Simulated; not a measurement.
**Cu (Fm-3m): calculation of the elastic constants**

The task is a calculation of the elastic constants, for Cu (Fm-3m).

All numbers are computed with an electronic-structure code, driven from Python. Level of theory: DFT PBE, plane waves, PAW.

### Step 1. Starting point

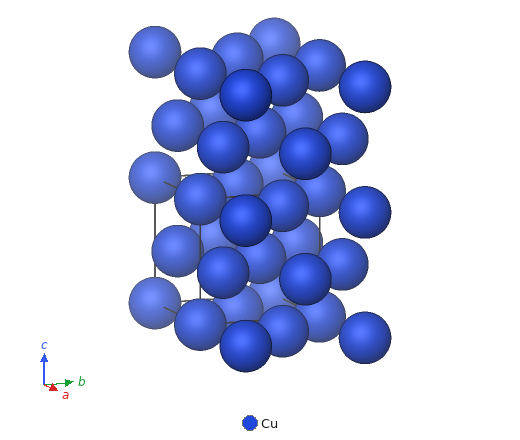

The starting structure, viewed slightly off an axis; copper blue. 2×1×2 cells are drawn. The cell is the conventional one. Atoms on cell faces are repeated.

The script reads cu.extxyz:

```xyz
1
Lattice="0.0 1.8075 1.8075 1.8075 0.0 1.8075 1.8075 1.8075 0.0" Properties=species:S:1:pos:R:3 pbc="T T T"
Cu    0.00000000    0.00000000    0.00000000
```

### Step 2. The code

Input file run_elastic.py:

```python
"""Stiffness tensor and moduli of Cu."""

import dft as az
import numpy as np


def main() -> None:
    xtal = az.Crystal.from_extxyz("cu.extxyz")

    model = (
        xtal.calculation()
        .basis(420)
        .pseudopotentials("paw")
        .occupations("Fermi-Dirac", width=0.1)
        .functional("pbe")
        .kpoints(21, 21, 21)
    )
    result = model.elastic(az.ElasticMode.RELAXED_ION).run()
    elastic = result.elastic

    print(np.array2string(np.round(elastic.c_gpa, 1) + 0.0, suppress_small=True))
    print("Voigt stress of the unstrained cell (GPa, tension positive):", np.round(elastic.sigma0_gpa, 3) + 0.0)
    print("smallest eigenvalue of C:", round(elastic.stability.min_eigenvalue_gpa, 1), "GPa; tensor positive definite:", elastic.stability.min_eigenvalue_gpa > 0)
    # averaged moduli need a positive definite tensor
    if elastic.stability.min_eigenvalue_gpa > 0:
        m = elastic.moduli
        print(f"K = {m.k_hill_gpa:.1f}, G = {m.g_hill_gpa:.1f}, E = {m.youngs_gpa:.1f} GPa, Poisson ratio {m.poisson:.3f}, K/G = {m.k_hill_gpa / m.g_hill_gpa:.2f}")


if __name__ == "__main__":
    main()
```

### Step 3. The run

Run with:

```bash
python run_elastic.py
```

Standard output:

```text
[[184.5 132.4 132.4   0.    0.    0. ]
 [132.4 184.5 132.4   0.    0.    0. ]
 [132.4 132.4 184.5   0.    0.    0. ]
 [  0.    0.    0.   77.    0.    0. ]
 [  0.    0.    0.    0.   77.    0. ]
 [  0.    0.    0.    0.    0.   77. ]]
Voigt stress of the unstrained cell (GPa, tension positive): [-1.763 -1.763 -1.763  0.     0.     0.   ]
smallest eigenvalue of C: 52.1 GPa; tensor positive definite: True
K = 149.8, G = 49.9, E = 134.8 GPa, Poisson ratio 0.350, K/G = 3.00
```

Wall time 2.4 min (1 thread of Intel Xeon Platinum 8259CL at 2.50GHz (Skylake/Cascade Lake), shared host); peak memory 0.63 GiB.

A comment line of the script is reworded here; the code is as run.

### Step 4. Size and end state of the run

The report of the run holds:

```csv
item,value
SCF cycles in all,46
k-points solved,286
plane waves,259
bands,14
valence electrons,19
free energy (eV),-6625.17785
Fermi level (eV),16.802
pressure (GPa; positive when compressed),1.76
```

### Step 5. The elastic tensor

C in GPa, Voigt order xx yy zz yz xz xy:

```
184.5 132.4 132.4   0.0   0.0   0.0
132.4 184.5 132.4   0.0   0.0   0.0
132.4 132.4 184.5   0.0   0.0   0.0
  0.0   0.0   0.0  77.0   0.0   0.0
  0.0   0.0   0.0   0.0  77.0   0.0
  0.0   0.0   0.0   0.0   0.0  77.0
```

Its eigenvalues (GPa): 52.1, 52.1, 77.0, 77.0, 77.0, 449.4.

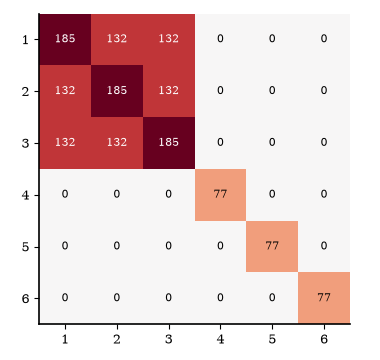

The elastic tensor in GPa as a map.

### Step 6. Results

| quantity | value |
| --- | --- |
| free energy | -6625.1778 eV |
| gap on the mesh | none |
| pressure | 1.76 GPa |
| largest force | 0.000 eV/Å |
| bulk modulus (Hill) | 149.8 GPa |
| shear modulus (Hill) | 49.9 GPa |
| least eigenvalue of C | 52.1 GPa |

In words: C is positive definite: mechanically stable against homogeneous strain. The ratio K/G is 3.00, on the ductile side of Pugh's 1.75. The unstrained cell carries a stress of up to 1.8 GPa, so these aren't the constants at zero pressure. Filled and empty levels meet on the mesh: no gap at this level. The pressure of 1.8 GPa means that the cell would grow if relaxed at this level. All forces vanish by symmetry. Notes:
- The run is spin-unpolarised.
- The cell isn't relaxed first, so the values belong to this volume.
- A positive definite tensor excludes instabilities under uniform strain alone; phonons elsewhere in the zone can still be imaginary.
- The cell stands under 1.8 GPa at these settings.
- Shear constants of a metal converge slowly with the k-point mesh and can be wrong in sign on a coarse one; the constants belong to the cell that was strained.
